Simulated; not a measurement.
# Charge state +2 of V_N in GaN (P6_3mc)

One charge state (+2) of a vacancy in GaN (P6_3mc), run in a cell of 72 host atoms with 1 N taken out.

Method: plane-wave PAW DFT, r2SCAN; relaxation and single points of a defect supercell at fixed charge in a uniform background.

**1. The starting structure**

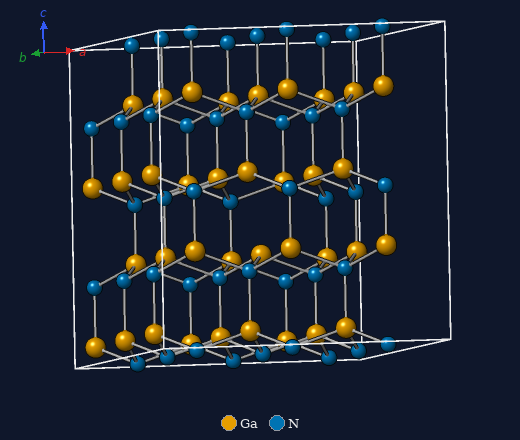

The cell as given, slightly off an axis (gallium orange, nitrogen blue). Some periodic images of atoms are drawn too.

The cell holds 71 atoms: 36 Ga and 35 N. Its edges and angles: a = 9.550 Å, b = 9.550 Å, c = 10.368 Å, α = 90.0°, β = 90.0°, γ = 120.0°. It derives from GaN (space group P6_3mc). Nearest the centre at fractional (0.556, 0.444, 0.438): Ga26 at 1.95 Å, Ga57 at 1.95 Å, Ga34 at 1.95 Å, Ga33 at 1.95 Å, N59 at 3.18 Å, N28 at 3.18 Å, N35 at 3.18 Å, N32 at 3.18 Å. The cell carries charge +2.

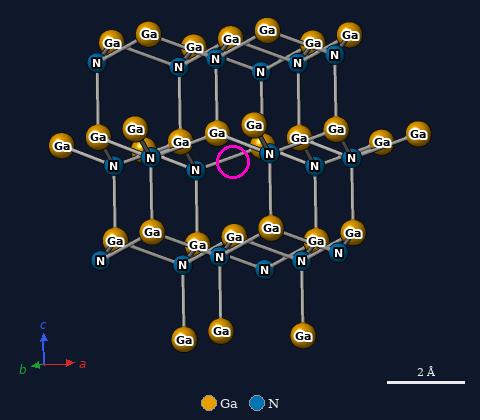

The atoms within 5 Å of the centre. A ring marks the centre wherever it is empty.

Structure file:

```xyz
71
Lattice="9.5498 0.0000 0.0000 -4.7749 8.2704 0.0000 0.0000 0.0000 10.3677" Properties=species:S:1:pos:R:3 pbc="T T T"
Ga    1.5916    0.9189    2.5873
Ga    0.0000    1.8379    5.1792
N     1.5916    0.9189    4.5405
N     0.0000    1.8379    1.9486
Ga    1.5916    0.9189    7.7711
Ga    0.0000    1.8379   10.3630
N     1.5916    0.9189    9.7243
N     0.0000    1.8379    7.1324
Ga    0.0000    3.6757    2.5873
Ga   -1.5916    4.5947    5.1792
N     0.0000    3.6757    4.5405
N    -1.5916    4.5947    1.9486
Ga    0.0000    3.6757    7.7711
Ga   -1.5916    4.5947   10.3630
N     0.0000    3.6757    9.7243
N    -1.5916    4.5947    7.1324
Ga   -1.5916    6.4325    2.5873
Ga   -3.1833    7.3515    5.1792
N    -1.5916    6.4325    4.5405
N    -3.1833    7.3515    1.9486
Ga   -1.5916    6.4325    7.7711
Ga   -3.1833    7.3515   10.3630
N    -1.5916    6.4325    9.7243
N    -3.1833    7.3515    7.1324
Ga    4.7749    0.9189    2.5873
Ga    3.1833    1.8379    5.1792
N     4.7749    0.9189    4.5405
N     3.1833    1.8379    1.9486
Ga    4.7749    0.9189    7.7711
Ga    3.1833    1.8379   10.3630
N     4.7749    0.9189    9.7243
N     3.1833    1.8379    7.1324
Ga    3.1833    3.6757    2.5873
Ga    1.5916    4.5947    5.1792
N     1.5916    4.5947    1.9486
Ga    3.1833    3.6757    7.7711
Ga    1.5916    4.5947   10.3630
N     3.1833    3.6757    9.7243
N     1.5916    4.5947    7.1324
Ga    1.5916    6.4325    2.5873
Ga    0.0000    7.3515    5.1792
N     1.5916    6.4325    4.5405
N     0.0000    7.3515    1.9486
Ga    1.5916    6.4325    7.7711
Ga    0.0000    7.3515   10.3630
N     1.5916    6.4325    9.7243
N     0.0000    7.3515    7.1324
Ga    7.9582    0.9189    2.5873
Ga    6.3665    1.8379    5.1792
N     7.9582    0.9189    4.5405
N     6.3665    1.8379    1.9486
Ga    7.9582    0.9189    7.7711
Ga    6.3665    1.8379   10.3630
N     7.9582    0.9189    9.7243
N     6.3665    1.8379    7.1324
Ga    6.3665    3.6757    2.5873
Ga    4.7749    4.5947    5.1792
N     6.3665    3.6757    4.5405
N     4.7749    4.5947    1.9486
Ga    6.3665    3.6757    7.7711
Ga    4.7749    4.5947   10.3630
N     6.3665    3.6757    9.7243
N     4.7749    4.5947    7.1324
Ga    4.7749    6.4325    2.5873
Ga    3.1833    7.3515    5.1792
N     4.7749    6.4325    4.5405
N     3.1833    7.3515    1.9486
Ga    4.7749    6.4325    7.7711
Ga    3.1833    7.3515   10.3630
N     4.7749    6.4325    9.7243
N     3.1833    7.3515    7.1324
```

Screening for the image-charge correction: ε∞ = (5.83, 5.83, 6.02), ε0 = (10.10, 10.10, 11.19), computed on the host (DFPT, PBEsol, on the r2SCAN cell), and a cell off the functional's own equilibrium shifts the ionic part.

The cell's shortest repeat is 9.5 Å.

Spin is on, and the cell's moment is fixed at 1 μB.

**2. Relaxing the atoms, r2SCAN**

Random displacements of about 0.05 Å break the site symmetry at the start, so that the relaxation can reach a distorted minimum if there is one. Forces are taken at one point at (¼, ¼, ¼). The cell holds 2 electrons fewer than the neutral one, with a uniform background that keeps it neutral on the whole. The electron count is odd, so at least one spin is unpaired; this run locks the moment at 1 μB.

qp2_M1.relax/input.yaml

```yaml
crystal:
  lattice:
    - [9.54981763, 0.0, 0.0]
    - [-4.77490882, 8.27038467, 0.0]
    - [0.0, 0.0, 10.36766323]
  atoms:
    - { symbol: Ga, position: [0.22222222, 0.11111111, 0.24955312] }
    - { symbol: Ga, position: [0.11111111, 0.22222222, 0.49955312] }
    - { symbol: "N", position: [0.22222222, 0.11111111, 0.43794688] }
    - { symbol: "N", position: [0.11111111, 0.22222222, 0.18794688] }
    - { symbol: Ga, position: [0.22222222, 0.11111111, 0.74955312] }
    - { symbol: Ga, position: [0.11111111, 0.22222222, 0.99955312] }
    - { symbol: "N", position: [0.22222222, 0.11111111, 0.93794688] }
    - { symbol: "N", position: [0.11111111, 0.22222222, 0.68794688] }
    - { symbol: Ga, position: [0.22222222, 0.44444444, 0.24955312] }
    - { symbol: Ga, position: [0.11111111, 0.55555556, 0.49955312] }
    - { symbol: "N", position: [0.22222222, 0.44444444, 0.43794688] }
    - { symbol: "N", position: [0.11111111, 0.55555556, 0.18794688] }
    - { symbol: Ga, position: [0.22222222, 0.44444444, 0.74955312] }
    - { symbol: Ga, position: [0.11111111, 0.55555556, 0.99955312] }
    - { symbol: "N", position: [0.22222222, 0.44444444, 0.93794688] }
    - { symbol: "N", position: [0.11111111, 0.55555556, 0.68794688] }
    - { symbol: Ga, position: [0.22222222, 0.77777778, 0.24955312] }
    - { symbol: Ga, position: [0.11111111, 0.88888889, 0.49955312] }
    - { symbol: "N", position: [0.22222222, 0.77777778, 0.43794688] }
    - { symbol: "N", position: [0.11111111, 0.88888889, 0.18794688] }
    - { symbol: Ga, position: [0.22222222, 0.77777778, 0.74955312] }
    - { symbol: Ga, position: [0.11111111, 0.88888889, 0.99955312] }
    - { symbol: "N", position: [0.22222222, 0.77777778, 0.93794688] }
    - { symbol: "N", position: [0.11111111, 0.88888889, 0.68794688] }
    - { symbol: Ga, position: [0.55555556, 0.11111111, 0.24955312] }
    - { symbol: Ga, position: [0.44444444, 0.22222222, 0.49955312] }
    - { symbol: "N", position: [0.55555556, 0.11111111, 0.43794688] }
    - { symbol: "N", position: [0.44444444, 0.22222222, 0.18794688] }
    - { symbol: Ga, position: [0.55555556, 0.11111111, 0.74955312] }
    - { symbol: Ga, position: [0.44444444, 0.22222222, 0.99955312] }
    - { symbol: "N", position: [0.55555556, 0.11111111, 0.93794688] }
    - { symbol: "N", position: [0.44444444, 0.22222222, 0.68794688] }
    - { symbol: Ga, position: [0.55555556, 0.44444444, 0.24955312] }
    - { symbol: Ga, position: [0.44444444, 0.55555556, 0.49955312] }
    - { symbol: "N", position: [0.44444444, 0.55555556, 0.18794688] }
    - { symbol: Ga, position: [0.55555556, 0.44444444, 0.74955312] }
    - { symbol: Ga, position: [0.44444444, 0.55555556, 0.99955312] }
    - { symbol: "N", position: [0.55555556, 0.44444444, 0.93794688] }
    - { symbol: "N", position: [0.44444444, 0.55555556, 0.68794688] }
    - { symbol: Ga, position: [0.55555556, 0.77777778, 0.24955312] }
    - { symbol: Ga, position: [0.44444444, 0.88888889, 0.49955312] }
    - { symbol: "N", position: [0.55555556, 0.77777778, 0.43794688] }
    - { symbol: "N", position: [0.44444444, 0.88888889, 0.18794688] }
    - { symbol: Ga, position: [0.55555556, 0.77777778, 0.74955312] }
    - { symbol: Ga, position: [0.44444444, 0.88888889, 0.99955312] }
    - { symbol: "N", position: [0.55555556, 0.77777778, 0.93794688] }
    - { symbol: "N", position: [0.44444444, 0.88888889, 0.68794688] }
    - { symbol: Ga, position: [0.88888889, 0.11111111, 0.24955312] }
    - { symbol: Ga, position: [0.77777778, 0.22222222, 0.49955312] }
    - { symbol: "N", position: [0.88888889, 0.11111111, 0.43794688] }
    - { symbol: "N", position: [0.77777778, 0.22222222, 0.18794688] }
    - { symbol: Ga, position: [0.88888889, 0.11111111, 0.74955312] }
    - { symbol: Ga, position: [0.77777778, 0.22222222, 0.99955312] }
    - { symbol: "N", position: [0.88888889, 0.11111111, 0.93794688] }
    - { symbol: "N", position: [0.77777778, 0.22222222, 0.68794688] }
    - { symbol: Ga, position: [0.88888889, 0.44444444, 0.24955312] }
    - { symbol: Ga, position: [0.77777778, 0.55555556, 0.49955312] }
    - { symbol: "N", position: [0.88888889, 0.44444444, 0.43794688] }
    - { symbol: "N", position: [0.77777778, 0.55555556, 0.18794688] }
    - { symbol: Ga, position: [0.88888889, 0.44444444, 0.74955312] }
    - { symbol: Ga, position: [0.77777778, 0.55555556, 0.99955312] }
    - { symbol: "N", position: [0.88888889, 0.44444444, 0.93794688] }
    - { symbol: "N", position: [0.77777778, 0.55555556, 0.68794688] }
    - { symbol: Ga, position: [0.88888889, 0.77777778, 0.24955312] }
    - { symbol: Ga, position: [0.77777778, 0.88888889, 0.49955312] }
    - { symbol: "N", position: [0.88888889, 0.77777778, 0.43794688] }
    - { symbol: "N", position: [0.77777778, 0.88888889, 0.18794688] }
    - { symbol: Ga, position: [0.88888889, 0.77777778, 0.74955312] }
    - { symbol: Ga, position: [0.77777778, 0.88888889, 0.99955312] }
    - { symbol: "N", position: [0.88888889, 0.77777778, 0.93794688] }
    - { symbol: "N", position: [0.77777778, 0.88888889, 0.68794688] }
  host:
    repeats: [3, 3, 2]
    atoms:
      - { symbol: Ga, position: [0.66666667, 0.33333333, 0.49910624] }
      - { symbol: Ga, position: [0.33333333, 0.66666667, 0.99910624] }
      - { symbol: "N", position: [0.66666667, 0.33333333, 0.87589376] }
      - { symbol: "N", position: [0.33333333, 0.66666667, 0.37589376] }
total_charge: 2
basis:
  ecutwfc: 500
  xc_grid: 2
hamiltonian:
  xc: r2scan
  pseudopotentials: { kind: paw, paw: { folder: soft_1 } }
kpoints:
  mp_grid: { grid: [1, 1, 1], shift: [0.25, 0.25, 0.25] }
magnetization:
  spin_polarized: true
  initial_magnetization: 1
  spin_locking: { lock_magnetization: hard }
scf:
  occupations: { method: fixed }
  max_iter: 100
output:
  forces: true
  charged_corrections:
    epsilon: [5.83, 5.83, 6.02]
    static_epsilon: [10.1, 10.1, 11.19]
    defect_position: [0.555556, 0.444444, 0.437947]
relax:
  f_tol: 0.02
  max_steps: 80
  random_displacement: { amplitude: 0.05, seed: 2140 }
checkpoint:
  write: "../qp2_M1.relax.run"
  compress: false
  write_wavefunctions: true
  write_every: 100000
```

Command:

```
> dft run input.yaml --threads 8 --pin off --max-ram 15073MiB --backend cpu --events-out ev --progress --plain --runs-dir out
```

Numbers of over 12 decimals in the logs are rounded to 6 here.

Log:

```text
[... repeated set-up lines and file paths are left out, and long positions are rounded to six places ...]
Warning: This run holds its total moment fixed (magnetization.spin_locking.lock_magnetization: hard) and mixes its density by anderson or broyden (scf.mixing.algorithm, typed or taken by auto). [...]
Engine: dft, aarch64-unknown-linux-gnu
Pseudopotentials: kind: paw
Pseudopotential: Ga, paw, valence charge 13, recommended cutoff 500 eV (meta_gga), soft_1/Ga.paw
Pseudopotential: N, paw, valence charge 5, recommended cutoff 500 eV (meta_gga), soft_1/N.paw
Functional definition: r2SCAN
  parameter k0 = 0.174
  parameter k1 = 0.065
  parameter a1 = 4.9479
  exchange = r2scan_x(k0 = k0, k1 = k1, a1 = a1)
  correlation = r2scan_c
Crystal: 71 atoms, lattice volume = 818.845 Å³
Basis set: ecut = 500 eV, 20899 PW (Γ), exchange–correlation on 144×144×160 points (8 copies of the dense FFT grid, shifted against one another)
Bands: 392, of which v1, the nominal top of the filled ones, is band 321 counted from 1 (320 counted from 0)
Symmetry: 1 space group operations
k-points: 1
Non-local potential: Ga, projectors of the file, l = 0: 2, l = 1: 2, l = 2: 3, l = 3: 1
Non-local potential: N, projectors of the file, l = 0: 2, l = 1: 2, l = 2: 1
PAW form: soft (Blöchl's): semilocal exchange-correlation on the pseudo side does not see the compensation charge
PAW frozen core: Ga, regenerated for the run's functional (the file was generated under x = pbe(κ = 0.804, μ = 0.219515), c = pbe(β = 0.066725))
PAW frozen core: N, regenerated for the run's functional (the file was generated under x = pbe(κ = 0.804, μ = 0.219515), c = pbe(β = 0.066725))
PAW one-centre angular grid: Ga, 590 points (default); XC on 160 Gauss nodes
PAW one-centre angular grid: N, 302 points (default); XC on 160 Gauss nodes
Initial density: superposition of atomic densities (chi_scale 0.1, normalization cell, long waves kept (reshape's long-wave potential 0.24 eV rms))
Starting moments: Σ|m| = 1 μB on 71 of 71 sites
Initial wavefunctions: pseudopotential atomic-orbital guess
Functional: x = r2scan, c = r2scan; τ floored in thin density (d = 2e-4 eV/Å³)
SCF iter   1: F=—  HF=-150002.618448 eV  |F-HF|=—  |Δ(HF+E_count)|=         —  Δρ=6.26e-2 (↑6.08e-2 ↓6.26e-2)  dr2=9.49e1  dr2_τ=2.44e0  dr2_m=5.11e-2  M=1.000 μB ∫|m|=1.055 μB  β_m=1.20  ethr=3.10e-3  ⟨swp⟩=4.0  Hψ=2036  notcnv=0  defer=134
preconditioner: auto → Resta (q_TF=auto, 2.619 Å⁻¹)  ε∞=4.3  [insulator: Δε(μ)=0.904 eV  Ē_g=18.006 eV  n_scr=236 (ndim 8)  ℏωp=32.9 eV  f_vac=0.000  ε∞_Penn≈4.3]
spin=Collinear: Resta preconditioning applied to the charge; magnetization (m = ρ↑ − ρ↓) channel mixes plain (no charge-response kernel on spin).
SCF iter   2: F=—  HF=-149985.676310 eV  |F-HF|=—  |Δ(HF+E_count)|=    1.69e1  Δρ=3.93e-2 (↑3.93e-2 ↓3.88e-2)  dr2=3.38e1  dr2_τ=1.33e-1  dr2_m=1.42e-3  M=1.000 μB ∫|m|=1.146 μB  β_m=1.20  ethr=3.10e-3  ⟨swp⟩=2.0  Hψ=1489  notcnv=0  defer=135  κ⁻¹=1.0e0(r=1)
SCF iter   3: F=—  HF=-149982.059426 eV  |F-HF|=—  |Δ(HF+E_count)|=    3.62e0  Δρ=1.72e-2 (↑1.67e-2 ↓1.72e-2)  dr2=5.23e0  dr2_τ=3.05e-2  dr2_m=4.46e-3  M=1.000 μB ∫|m|=1.123 μB  β_m=1.20  ethr=3.10e-3  ⟨swp⟩=2.5  Hψ=1172  notcnv=0  defer=138  κ⁻¹=7.3e-2(r=2)
SCF iter   4: F=—  HF=-149981.790737 eV  |F-HF|=—  |Δ(HF+E_count)|=   2.69e-1  Δρ=1.01e-2 (↑9.50e-3 ↓1.01e-2)  dr2=2.47e0  dr2_τ=1.66e-2  dr2_m=2.34e-2  M=1.000 μB ∫|m|=1.169 μB  β_m=1.20  ethr=8.15e-4  ⟨swp⟩=2.0  Hψ=862  notcnv=0  defer=139  κ⁻¹=1.4e-2(r=3)
SCF iter   5: F=—  HF=-149981.588000 eV  |F-HF|=—  |Δ(HF+E_count)|=   2.03e-1  Δρ=4.95e-3 (↑4.95e-3 ↓4.83e-3)  dr2=7.63e-1  dr2_τ=4.87e-3  dr2_m=5.88e-3  M=1.000 μB ∫|m|=1.247 μB  β_m=1.20  ethr=3.85e-4  ⟨swp⟩=2.5  Hψ=867  notcnv=0  defer=139  κ⁻¹=1.1e-2(r=4)
[...]
Magnetization: 1.0000 μB (321.0000 up, 320.0000 down)
Absolute magnetization: 1.1077 μB (∫|ρ↑−ρ↓|, with the PAW one-centre terms)
Spin contamination: 0.0029 ħ² per cell (⟨S²⟩ above its minimum at these occupations)
Per-site moments (μB) at R_I (Å): [(-6.143591845435497e-5, 0.796786), (5.742155307273116e-5, 0.799915), (0.044196, 0.783013), [... 68 left out ...]
Free energy (F): -149984.072711 eV
Harris-Foulkes:  -149984.072711 eV  (|F-HF|=8.96e-9)
Internal energy: -149984.072711 eV  (E = F + TS)
E sigma→0 (E₀):  -149984.072711 eV
Fermi energy:    9.562193 (↑ 9.562193, ↓ 9.028628) eV
--- Per-component energies (eV) ---
  E_band       = -634.427952
  E_kinetic    = 8498.648211
  E_local      = -51725.111311  (includes V_loc(G=0)·N_el)
  E_nonlocal   = -1950.253033
  E_hartree    = 32721.810429
  E_xc         = -4091.894830
  E_vxc        = -4929.086549  (∫ρ·V_xc dr)
  E_paw        = -76952.453118  (= ΣΔE_a)
  E_vpaw       = -16240.723216  (= ΣTr[D̂ρ^β])
  E_aug_tail   = 0.000899  (compensation charges beyond the density's cutoff)
  E_vtau       = 268.476433  (kinetic-family band-sum trace: ∫τ·v_τ [+ j·A + Jᵃ·Aᵃ] dr)
  E_ewald      = -56460.274837
  E_core_change = -24.545120  (= ΣΔE_core)
  E_smearing   = -0.000000  (= −TS)
  E_closure    = -0.000000  (closes the sum)
  E_deformation_potential = 35.919093  (in the stress; not in F)
  Σ components = -149984.072711   (vs F -149984.072711, Δ=0.00e0)
--- Forces (eV/Å), atoms counted from 1 ---
  atom   1  Ga    -0.00150729    -0.00322339    -0.00267625
  atom   2  Ga     0.00255954     0.00238739    -0.00583774
  [... 23 atoms left out ...]
  atom  26  Ga    -0.00681990     0.01450051    -0.01444148
  [... 1 atom left out ...]
  atom  28  N     -0.00877842    -0.00440696    -0.00127876
  [... 3 atoms left out ...]
  atom  32  N      0.00036721    -0.00433295     0.00160322
  atom  33  Ga     0.00288008    -0.00447570     0.00515594
  atom  34  Ga    -0.00809151     0.01393166    -0.01509237
  atom  35  N      0.00573340    -0.01037712     0.00462330
  [... 3 atoms left out ...]
  atom  39  N      0.00065830    -0.00340282    -0.00651922
  [... 17 atoms left out ...]
  atom  57  Ga    -0.00636885     0.00248019    -0.01574853
  [... 1 atom left out ...]
  atom  59  N     -0.01116199    -0.00864045     0.00165666
  [... 3 atoms left out ...]
  atom  63  N      0.00420757    -0.00291102     0.00313876
  [... 8 atoms left out ...]
  max |Σ_I F_I| component: 8.38e-3 eV/Å
--- Charged-cell corrections in eV (Makov–Payne, q = +2.000 e, ε = [10.100, 10.100, 11.190]) ---
  F (periodic)     = -149984.072711  (uncorrected; the corrections below are reported, never added to it)
  E_corr1          = +0.839508  (monopole, q²α_M/2ε̄L, of the cell on which ε is isotropic)
  F Makov-Payne    = -149983.233203  (F + E_corr1; no measured alignment; for a localised charge, not one spread in a band: unchecked)
  no potential alignment in this run, which stands beside a crystal: run the host's input off dft write-host-input, and read the two finished runs by dft place-levels (neither reads a slab, a wire or a sheet, whose cell leaves a vacuum)
--- Band table (eV) ---
  k-point 0 ↑: bands = ["-7.2827", "-7.1134", "-7.0734", "-7.0056", [... 384 left out ...] "18.3908", "18.4149", "18.5106", "18.7700"]
  k-point 0 ↓: bands = ["-7.2598", "-7.0853", "-7.0514", "-6.9831", [... 384 left out ...] "18.3990", "18.4285", "18.5256", "18.7816"]
--- Relaxed structure (6 steps of the walk, 6 accepted, 0 SCFs on fresh bases) ---
  F+E_penalty+E_count = -149984.07271059 eV   max|allowed force component| = 1.912e-2 eV/Å
  atoms:
    - { symbol: Ga, position: [0.220170, 0.109916, 0.248662] }
    - { symbol: Ga, position: [0.108578, 0.220572, 0.501488] }
    [... 23 atoms left out ...]
    - { symbol: Ga, position: [0.432939, 0.199955, 0.506842] }
    [... 1 atom left out ...]
    - { symbol: N, position: [0.443338, 0.220302, 0.189039] }
    [... 3 atoms left out ...]
    - { symbol: N, position: [0.444068, 0.221623, 0.689167] }
    - { symbol: Ga, position: [0.555046, 0.444104, 0.224913] }
    - { symbol: Ga, position: [0.434178, 0.563923, 0.506083] }
    - { symbol: N, position: [0.443078, 0.555677, 0.188590] }
    [... 3 atoms left out ...]
    - { symbol: N, position: [0.444053, 0.554538, 0.689110] }
    [... 17 atoms left out ...]
    - { symbol: Ga, position: [0.798226, 0.565636, 0.506791] }
    [... 1 atom left out ...]
    - { symbol: N, position: [0.778857, 0.555940, 0.189002] }
    [... 3 atoms left out ...]
    - { symbol: N, position: [0.777151, 0.554834, 0.689190] }
    [... 8 atoms left out ...]
[key lines of the parts left out:]
SCF converged after 2 iterations
```

Elapsed: 3.5 min, on 8 threads of Arm Neoverse V2, shared host; peak memory 4.8 GiB; 27 min of CPU time.

Step by step:

| step | energy less that of the first step (eV) | largest force component (eV/Å) |
| --- | --- | --- |
| 1 | 0.0000 | 2.0774 |
| 2 | -1.7436 | 1.0499 |
| 3 | -2.2208 | 0.7791 |
| 4 | -2.3979 | 0.1288 |
| 5 | -2.4009 | 0.0191 |
| 6 | -2.4009 | 0.0191 |

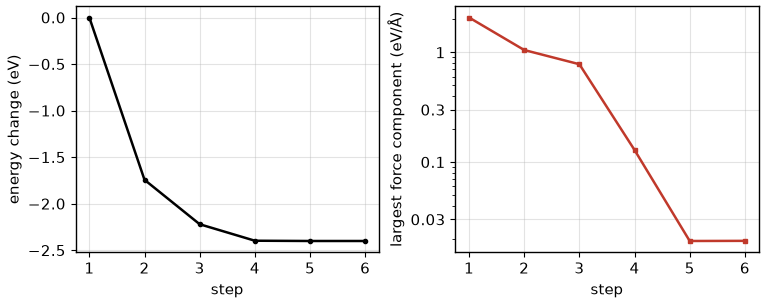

Energy and largest force along the relaxation.

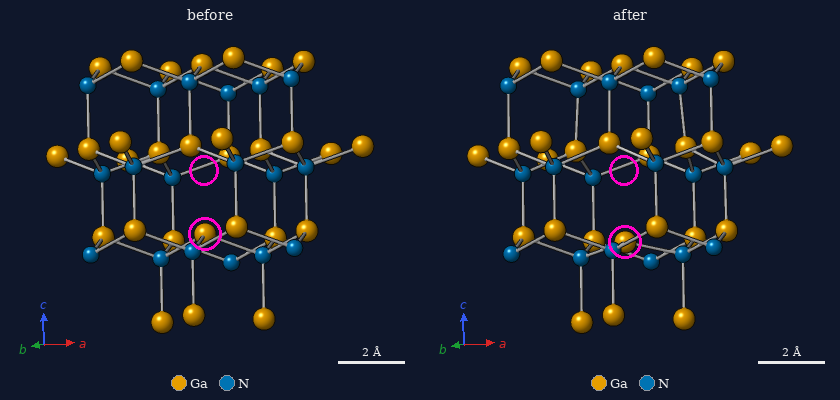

Before and after: the atoms that start within 5 Å of the centre. Ga33, which moves most, is ringed if it is among them. A ring with no atom in it marks the empty centre.

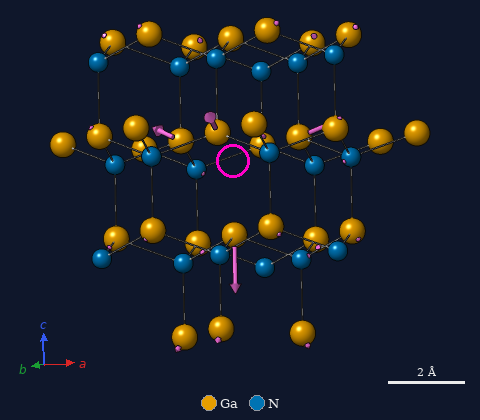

Displacements in the relaxation from the typed sites near the centre, exaggerated, the mean shift taken out; the longest in the cell stands for 0.26 Å. A ring marks the centre wherever it is empty.

The atoms that moved most (Å, from the sites as typed, ahead of the random displacement, the mean shift of all atoms taken out):

| atom | dx | dy | dz | length |
| --- | --- | --- | --- | --- |
| Ga33 | 0.000 | 0.003 | -0.260 | 0.260 |
| Ga26 | 0.000 | -0.178 | 0.071 | 0.192 |
| Ga57 | 0.150 | 0.089 | 0.071 | 0.189 |
| Ga34 | -0.135 | 0.075 | 0.063 | 0.167 |
| Ga37 | -0.024 | 0.010 | -0.034 | 0.043 |
| Ga30 | -0.005 | -0.018 | -0.032 | 0.037 |
| Ga61 | 0.011 | 0.011 | -0.032 | 0.036 |
| Ga29 | 0.025 | -0.008 | 0.016 | 0.030 |

The largest force component ends at 0.0191 eV/Å, within the tolerance of 0.02 eV/Å. The energy fell by 2.40 eV, counted from the randomly displaced start.

The atoms nearest to the centre after the run:

| atom | distance (Å) |
| --- | --- |
| Ga34 | 2.114 |
| Ga57 | 2.130 |
| Ga26 | 2.144 |
| Ga33 | 2.209 |
| N58 | 3.170 |
| N42 | 3.170 |
| N66 | 3.173 |
| N59 | 3.174 |
| N28 | 3.177 |
| N35 | 3.179 |
| N27 | 3.181 |
| N11 | 3.182 |
| N39 | 3.184 |
| N3 | 3.185 |
| N63 | 3.185 |
| N32 | 3.191 |

[end of part 1 of 2]

[Logs are printed without paths, hosts, clocks, repeated set-up lines and the standing remarks that a program may print on its own settings, such as how far it seeks lower states.]

[Hosts, paths, dates, database ids (printed as entryN), source tags and the programs' standing remarks are cut or masked in the printed files.]

[A defect's name tells the site on which it was built; relaxed atoms can leave that site.]

[For some hosts the program warned that the k-mesh of the response run may be too coarse for force constants and the static dielectric constant; such warnings are not shown here.]
